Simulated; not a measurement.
## Single-point calculation of GaSb₃

System: GaSb₃ (Fm-3m, 16 atoms in the cell).
Method: DFT PBE+D3(BJ), scalar-relativistic, plane waves, PAW, no spin polarisation.

The structure derives from a Materials Project entry. It belongs to a series of runs on one base structure; here: the relaxed cell repeated 4 times. Figures and captions count atoms from 1; the log counts them from 0 in places.

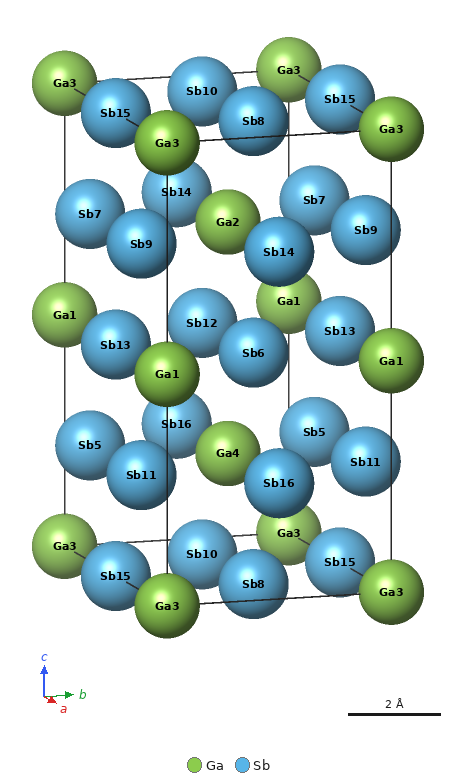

**Figure 1.** The structure (spheres-only view of the cell of the calculation, seen slightly off an axis; atoms are numbered from 1 in the order of the input). An atom can appear more than once, as a periodic image.

Input:
```yaml
crystal:
  lattice:
    - [7.2957802025, 0.0, 0.0]
    - [0.0, 3.6478901013, -3.6478901013]
    - [0.0, 7.2957802025, 7.2957802025]
  atoms:
    - { symbol: Ga, position: [0.0, 0.0, 0.5] }
    - { symbol: Ga, position: [0.5, 0.5, 0.75] }
    - { symbol: Ga, position: [0.0, 0.0, 0.0] }
    - { symbol: Ga, position: [0.5, 0.5, 0.25] }
    - { symbol: Sb, position: [0.25, 0.0, 0.25] }
    - { symbol: Sb, position: [0.75, 0.5, 0.5] }
    - { symbol: Sb, position: [0.25, 0.0, 0.75] }
    - { symbol: Sb, position: [0.75, 0.5, 0.0] }
    - { symbol: Sb, position: [0.75, 0.0, 0.75] }
    - { symbol: Sb, position: [0.25, 0.5, 0.0] }
    - { symbol: Sb, position: [0.75, 0.0, 0.25] }
    - { symbol: Sb, position: [0.25, 0.5, 0.5] }
    - { symbol: Sb, position: [0.5, 0.0, 0.5] }
    - { symbol: Sb, position: [0.0, 0.5, 0.75] }
    - { symbol: Sb, position: [0.5, 0.0, 0.0] }
    - { symbol: Sb, position: [0.0, 0.5, 0.25] }
basis:
  ecutwfc: 420
kpoints:
  mp_grid: { grid: [7, 9, 5] }
hamiltonian:
  xc: pbe
  dispersion: d3bj
scf:
  occupations: { method: gaussian, width: 0.15 }
output:
  forces: true
  stress: true
  eigenvalues: true
  write_density: true
  write_potential: true
  elf: true
  volumetric_format: npy
```

Run on 2 threads of Intel Xeon @ 2.50GHz (Skylake/Cascade Lake), 32 GiB of memory available, shared host.

Run as:
```bash
dft run input.yaml --threads 2 --pin off --max-ram 5120MiB --backend cpu --events-out ev --progress --plain --runs-dir out
```

The program's output:
```
Engine: dft, x86_64-unknown-linux-gnu
Pseudopotentials: kind: paw
Pseudopotential: Ga, paw, valence charge 13, recommended cutoff 420 eV (normal), Ga.paw
Pseudopotential: Sb, paw, valence charge 15, recommended cutoff 420 eV (normal), Sb.paw
Functional definition: PBE
  parameter kappa = 0.804
  parameter beta = 0.06672455060314922
  exchange = pbe_x(kappa = kappa, mu = beta*pi^2/3)
  correlation = pbe_c(beta = beta)
Crystal: 16 atoms, lattice volume = 388.343 Å³
Basis set: ecut = 420 eV, 7615 PW (Γ), exchange–correlation on 100×72×144 points (8 copies of the dense FFT grid, shifted against one another)
Bands: 140, of which v1, the nominal top of the filled ones, is band 116 counted from 1 (115 counted from 0)
Symmetry: 32 space group operations
Space group: Fm-3m (ITA 225), of the structure as read, at distance tolerance 7.3e-5 Å
k-points: 60 of 315
Non-local potential: Ga, projectors of the file, l = 0: 2, l = 1: 2, l = 2: 3, l = 3: 1
Non-local potential: Sb, projectors of the file, l = 0: 2, l = 1: 2, l = 2: 2, l = 3: 2
PAW form: soft (Blöchl's): semilocal exchange-correlation on the pseudo side does not see the compensation charge
PAW one-centre angular grid: Ga, 590 points (default); XC on 64 Gauss nodes
PAW one-centre angular grid: Sb, 590 points (default); XC on 64 Gauss nodes
Initial density: superposition of atomic densities (neutral atoms: chi_scale 0, normalization atom), corrected by the library's trained network
Initial wavefunctions: pseudopotential atomic-orbital guess
Functional: x = pbe(κ = 0.804, μ = 0.2195149727645171), c = pbe(β = 0.06672455060314922)
SCF iter   1: F=—  HF=-92950.191077 eV  |F-HF|=—  |Δ(HF+E_count)|=         —  Δρ=1.72e-3  dr2=1.78e-2  ethr=1.77e-3  ⟨swp⟩=6.5  Hψ=32035  notcnv=0  defer=17
preconditioner: auto → Kerker (q_TF=auto, 2.504 Å⁻¹)  [metal: Δε(μ)=0.006 eV  Ē_g=11.223 eV  σ=0.150 eV  W_gap=0.02  n_scr=96 (ndim 8)  ℏωp=19.9 eV  f_vac=0.000  D(μ)=8.78/eV (n_scr^D=56)]
SCF iter   2: F=—  HF=-92950.179198 eV  |F-HF|=—  |Δ(HF+E_count)|=   1.19e-2  Δρ=9.80e-4  dr2=6.06e-3  ethr=7.69e-6  ⟨swp⟩=2.0  Hψ=16584  notcnv=0  defer=18
SCF iter   3: F=—  HF=-92950.178315 eV  |F-HF|=—  |Δ(HF+E_count)|=   8.82e-4  Δρ=3.59e-4  dr2=8.09e-4  ethr=2.61e-6  ⟨swp⟩=2.0  Hψ=9611  notcnv=0  defer=18
SCF iter   4: F=—  HF=-92950.178199 eV  |F-HF|=—  |Δ(HF+E_count)|=   1.16e-4  Δρ=1.38e-4  dr2=3.95e-5  ethr=3.49e-7  ⟨swp⟩=2.0  Hψ=10987  notcnv=0  defer=18
SCF iter   5: F=—  HF=-92950.177864 eV  |F-HF|=—  |Δ(HF+E_count)|=   3.36e-4  Δρ=4.05e-5  dr2=5.52e-6  ethr=1.70e-8  ⟨swp⟩=2.0  Hψ=14598  notcnv=0  defer=18
SCF iter   6: F=—  HF=-92950.177857 eV  |F-HF|=—  |Δ(HF+E_count)|=   7.18e-6  Δρ=2.24e-5  dr2=1.88e-6  ethr=2.38e-9  ⟨swp⟩=2.0  Hψ=10972  notcnv=0  defer=18
SCF iter   7: F=—  HF=-92950.177857 eV  |F-HF|=—  |Δ(HF+E_count)|=   2.91e-9  Δρ=5.31e-6  dr2=1.13e-7  ethr=8.10e-10  ⟨swp⟩=2.0  Hψ=9326  notcnv=0  defer=18
SCF iter   8: F=-92950.177857 eV  HF=-92950.177857 eV  |F-HF|=5.06e-9  |Δ(HF+E_count)|=   3.15e-8  Δρ=1.35e-6  dr2=7.41e-9  ethr=4.31e-11  ⟨swp⟩=14.3  Hψ=62514  notcnv=0
SCF 1 converged in 8 iterations: F = -92950.177857 eV  dr2 = 7.41e-9
  greatest PAW one-centre occupation: 0.996 electrons in one spin orbital (limit 2), on the Sb atom at site 15 (counted from 0), in its partial waves of l = 2
```

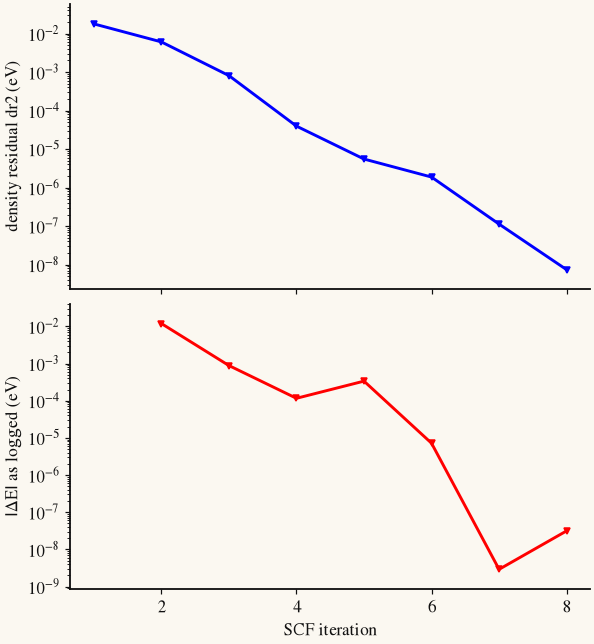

**Figure 2.** Convergence of the self-consistent field: density residual dr2 and size of the energy change against the SCF iteration. The residual falls at every step.

```
SCF converged after 8 iterations
Free energy (F): -92950.177857 eV
Harris-Foulkes:  -92950.177857 eV  (|F-HF|=5.06e-9)
Internal energy: -92950.079331 eV  (E = F + TS)
E sigma→0 (E₀):  -92950.128594 eV
Entropy (-TS):   -0.098526 eV (-6.158 meV/atom)
Fermi energy:    11.685686 eV
--- Per-component energies (eV) ---
  E_band       = -1763.790635
  E_kinetic    = 2946.158485
  E_local      = -24053.373117  (includes V_loc(G=0)·N_el)
  E_nonlocal   = 6028.375238
  E_hartree    = 11123.476913
  E_xc         = -1944.567029
  E_vxc        = -1394.744724  (∫ρ·V_xc dr)
  E_paw        = -62836.087711  (= ΣΔE_a)
  E_vpaw       = -7537.170710  (= ΣTr[D̂ρ^β])
  E_aug_tail   = -0.000431  (compensation charges beyond the density's cutoff)
  E_ewald      = -24206.389776
  E_disp       = -7.671902  (pairwise vdW)
  E_smearing   = -0.098526  (= −TS)
  E_closure    = 0.000000  (closes the sum)
  Σ components = -92950.177857   (vs F -92950.177857, Δ=0.00e0)
--- Forces (eV/Å), atoms counted from 1 ---
  atom   1  Ga     0.00000000    -0.00000000    -0.00000000
  atom   2  Ga    -0.00000000    -0.00000000     0.00000000
  atom   3  Ga     0.00000000    -0.00000000    -0.00000000
  atom   4  Ga    -0.00000000     0.00000000    -0.00000000
  atom   5  Sb     0.02067005     0.00000000    -0.00000000
  atom   6  Sb     0.02067005     0.00000000    -0.00000000
  atom   7  Sb     0.02067005     0.00000000    -0.00000000
  atom   8  Sb     0.02067005     0.00000000    -0.00000000
  atom   9  Sb    -0.02067005    -0.00000000     0.00000000
  atom  10  Sb    -0.02067005    -0.00000000     0.00000000
  atom  11  Sb    -0.02067005    -0.00000000     0.00000000
  atom  12  Sb    -0.02067005    -0.00000000     0.00000000
  atom  13  Sb     0.00000000     0.00000000    -0.00000000
  atom  14  Sb     0.00000000    -0.00000000     0.00000000
  atom  15  Sb     0.00000000    -0.00000000     0.00000000
  atom  16  Sb     0.00000000    -0.00000000     0.00000000
  max |Σ_I F_I| component: 3.12e-17 eV/Å
--- Stress (GPa, compression-positive) ---
        0.203645       0.000000      -0.000000
        0.000000       0.416398      -0.175880
        0.000000      -0.175880       0.416398
  P = ⅓ Tr σ = 0.3455 GPa (3.455 kbar)
--- Band table (eV; the first three rows and the last of 60) ---
  k-point 0: bands = ["-17.6684", "-17.6675", "-17.6635", "-17.6635", "-17.6609", "-17.6609", "-17.6582", "-17.6575", "-17.6572", "-17.6572", "-17.6571", "-17.6467", "-17.6457", "-17.6456", "-17.6410", "-17.6398", "-17.6398", "-17.6391", "-17.6391", "-17.6348", "-17.5144", "-17.5062", "-17.5056", "-17.5046", "-17.5043", "-17.5040", "-17.5040", "-17.5040", "-17.5028", "-17.4983", "-17.4983", "-17.4978", "-17.4978", "-17.4971", "-17.4949", "-17.4941", "-17.4925", "-17.4925", "-17.4915", "-17.4915", "-17.4894", "-17.4894", "-17.4876", "-17.4842", "-17.4810", "-17.4810", "-17.4792", "-17.4792", "-17.4752", "-17.4752", "-17.4716", "-17.4708", "-17.4695", "-17.4690", "-17.4684", "-17.4680", "-17.4679", "-17.4669", "-17.4669", "-17.4660", "-3.1251", "-3.1181", "-3.1181", "-3.1145", "-3.1141", "-3.1141", "-3.1139", "-3.1133", "-3.1104", "-3.1104", "-3.1082", "-3.1076", "-3.1058", "-3.1004", "-3.1004", "-3.0989", "-3.0989", "-3.0985", "-3.0975", "-3.0965", "-1.2362", "0.1007", "0.1007", "1.2626", "1.5638", "2.4923", "2.4923", "2.9786", "3.1645", "3.1645", "4.1493", "5.2777", "5.4340", "5.8563", "5.8563", "6.1717", "6.1731", "7.5306", "7.5306", "8.6355", "8.6355", "8.8681", "8.9450", "8.9469", "8.9482", "9.1227", "9.1227", "9.1384", "9.1402", "9.1402", "10.3053", "10.3053", "10.9054", "10.9069", "10.9094", "11.2179", "11.2179", "11.8264", "11.8264", "12.2880", "12.2880", "12.5820", "12.8559", "12.8590", "12.9451", "13.3610", "13.3610", "13.7151", "13.7169", "13.9522", "15.1069", "15.1070", "15.1900", "15.1900", "15.6452", "15.8901", "15.8901", "16.4531", "16.4531", "16.8814"]
  k-point 1: bands = ["-17.6675", "-17.6674", "-17.6649", "-17.6618", "-17.6618", "-17.6592", "-17.6584", "-17.6580", "-17.6578", "-17.6577", "-17.6565", "-17.6469", "-17.6462", "-17.6453", "-17.6412", "-17.6408", "-17.6408", "-17.6393", "-17.6376", "-17.6350", "-17.5132", "-17.5055", "-17.5052", "-17.5044", "-17.5043", "-17.5042", "-17.5034", "-17.5027", "-17.5025", "-17.5007", "-17.4985", "-17.4984", "-17.4980", "-17.4976", "-17.4967", "-17.4950", "-17.4939", "-17.4934", "-17.4927", "-17.4922", "-17.4884", "-17.4848", "-17.4839", "-17.4839", "-17.4835", "-17.4822", "-17.4793", "-17.4768", "-17.4747", "-17.4730", "-17.4729", "-17.4713", "-17.4709", "-17.4701", "-17.4682", "-17.4682", "-17.4680", "-17.4671", "-17.4666", "-17.4661", "-3.1244", "-3.1183", "-3.1166", "-3.1165", "-3.1149", "-3.1137", "-3.1131", "-3.1127", "-3.1114", "-3.1095", "-3.1090", "-3.1077", "-3.1055", "-3.1017", "-3.0995", "-3.0988", "-3.0986", "-3.0985", "-3.0976", "-3.0967", "-1.1813", "-0.3692", "0.6412", "1.3156", "1.5758", "2.0748", "2.7449", "2.8223", "2.9536", "3.6760", "4.0611", "5.1380", "5.1382", "5.4211", "6.2306", "6.4039", "6.8288", "7.0640", "8.0522", "8.2343", "8.4066", "8.4356", "8.5764", "8.6661", "9.0029", "9.1076", "9.2051", "9.7224", "9.7697", "9.8273", "9.8700", "10.7623", "10.7701", "10.8072", "10.8670", "11.0962", "11.2971", "11.3240", "11.6945", "11.7432", "12.2195", "12.4125", "12.5826", "12.6395", "13.4929", "13.6842", "13.7174", "13.8838", "14.0686", "14.0788", "14.4660", "14.8791", "15.2550", "15.3851", "15.4346", "15.6508", "16.5753", "16.6668", "16.8289", "16.8697"]
  k-point 2: bands = ["-17.6669", "-17.6661", "-17.6652", "-17.6621", "-17.6610", "-17.6601", "-17.6593", "-17.6587", "-17.6574", "-17.6567", "-17.6545", "-17.6502", "-17.6449", "-17.6442", "-17.6430", "-17.6426", "-17.6402", "-17.6395", "-17.6364", "-17.6355", "-17.5099", "-17.5048", "-17.5047", "-17.5047", "-17.5046", "-17.5032", "-17.5028", "-17.5027", "-17.5026", "-17.5009", "-17.5003", "-17.5002", "-17.4983", "-17.4981", "-17.4973", "-17.4961", "-17.4957", "-17.4952", "-17.4926", "-17.4905", "-17.4896", "-17.4858", "-17.4829", "-17.4812", "-17.4807", "-17.4788", "-17.4783", "-17.4763", "-17.4746", "-17.4741", "-17.4734", "-17.4726", "-17.4714", "-17.4708", "-17.4692", "-17.4691", "-17.4676", "-17.4674", "-17.4664", "-17.4662", "-3.1222", "-3.1194", "-3.1174", "-3.1161", "-3.1141", "-3.1131", "-3.1125", "-3.1124", "-3.1122", "-3.1113", "-3.1087", "-3.1081", "-3.1045", "-3.1032", "-3.0989", "-3.0987", "-3.0985", "-3.0980", "-3.0979", "-3.0972", "-1.0170", "-0.7449", "1.1834", "1.4730", "1.5268", "1.7294", "2.4792", "2.5169", "3.4124", "3.8036", "4.2307", "4.7547", "4.9976", "5.1203", "6.4020", "6.6826", "7.0450", "7.7456", "7.9727", "8.0385", "8.0953", "8.3228", "8.3814", "8.5642", "8.9440", "9.1702", "9.3034", "9.4464", "9.9182", "10.3697", "10.4537", "10.5577", "10.5615", "10.7553", "10.8086", "10.8292", "11.2938", "11.4877", "11.7428", "11.7575", "12.1158", "12.1913", "12.3444", "12.8287", "12.9657", "13.0152", "13.2068", "13.5417", "14.5311", "14.7702", "15.0163", "15.1624", "15.7038", "15.7564", "15.9455", "16.2739", "16.2756", "16.5316", "16.5621", "16.8163"]
  k-point 59: bands = ["-17.6655", "-17.6654", "-17.6649", "-17.6646", "-17.6629", "-17.6625", "-17.6615", "-17.6609", "-17.6561", "-17.6554", "-17.6548", "-17.6544", "-17.6392", "-17.6390", "-17.6389", "-17.6386", "-17.6385", "-17.6383", "-17.6380", "-17.6379", "-17.5040", "-17.5020", "-17.5013", "-17.5010", "-17.5002", "-17.4998", "-17.4995", "-17.4994", "-17.4982", "-17.4982", "-17.4982", "-17.4971", "-17.4969", "-17.4968", "-17.4967", "-17.4947", "-17.4937", "-17.4933", "-17.4925", "-17.4922", "-17.4866", "-17.4841", "-17.4834", "-17.4832", "-17.4821", "-17.4819", "-17.4814", "-17.4814", "-17.4809", "-17.4804", "-17.4804", "-17.4785", "-17.4754", "-17.4743", "-17.4739", "-17.4736", "-17.4685", "-17.4684", "-17.4665", "-17.4663", "-3.1198", "-3.1197", "-3.1191", "-3.1188", "-3.1152", "-3.1149", "-3.1138", "-3.1136", "-3.1098", "-3.1098", "-3.1086", "-3.1086", "-3.1014", "-3.1013", "-3.1002", "-3.1000", "-3.0990", "-3.0990", "-3.0990", "-3.0990", "0.4558", "0.6687", "0.7207", "0.9380", "1.5146", "1.6748", "1.7208", "1.8895", "2.8668", "2.9599", "3.4395", "3.5467", "5.0537", "5.0901", "5.6492", "5.6812", "7.2810", "7.3180", "7.5925", "7.7683", "8.0613", "8.2939", "8.3725", "8.7519", "9.3380", "9.9700", "9.9975", "10.1389", "10.2425", "10.3798", "10.6293", "10.6731", "10.8982", "10.9132", "11.0824", "11.2004", "11.3714", "11.7500", "11.8326", "12.0741", "13.0045", "13.0098", "13.0353", "13.1881", "14.3161", "14.3520", "14.4011", "14.5333", "14.8194", "15.1230", "15.1242", "15.4468", "15.4509", "16.0520", "16.2040", "16.2341", "16.4070", "16.6305", "16.6783", "16.7782"]
```

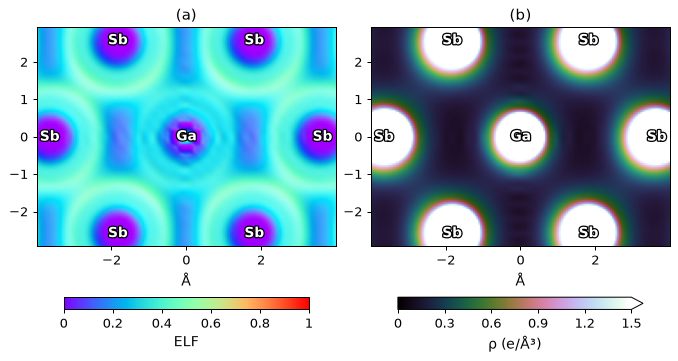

**Figure 3.** (a) electron localisation function; (b) valence charge density (pseudo) on the (001) plane of the calculation cell. Sb–Sb (3.16 Å): the density is about 0.22 e/Å³ at the midpoint; the ELF is about 0.45 at the midpoint (nearly free electrons, as in a simple metal). Away from the nuclei the density in this plane falls to 0.08 e/Å³ at its lowest. The strong features right at Ga lie inside the PAW spheres (semicore, d or f shells) and say nothing about bonding. The fields are those of the smooth PAW valence density.

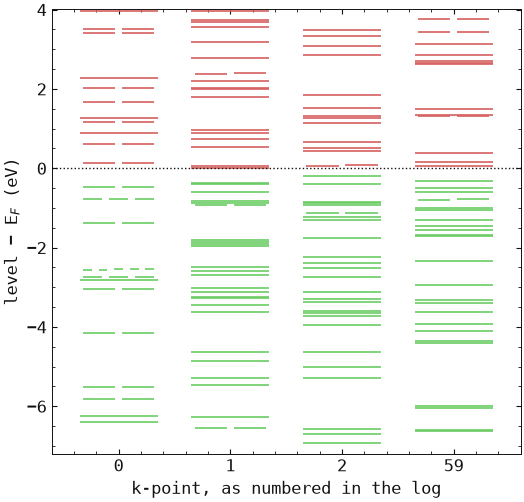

**Figure 4.** Kohn–Sham levels near the Fermi level (dotted) at the few k-points that the log prints; levels within 0.02 eV of each other stand side by side. The system is metallic on the full mesh.

Summary:

| quantity | value |
| --- | --- |
| outcome | converged |
| space group (tolerance 0.01 Å) | Fm-3m (225) |
| electrons treated | 232 |
| free energy | −92950.1779 eV |
| Fermi energy | 11.686 eV |
| gap on the k-point mesh | none (metallic) |
| pressure | 0.35 GPa |
| largest force (length of the vector) | 0.021 eV/Å |
| wall time | 1.9 min (CPU time 3.8 min) |
| peak memory | 2.3 GiB |
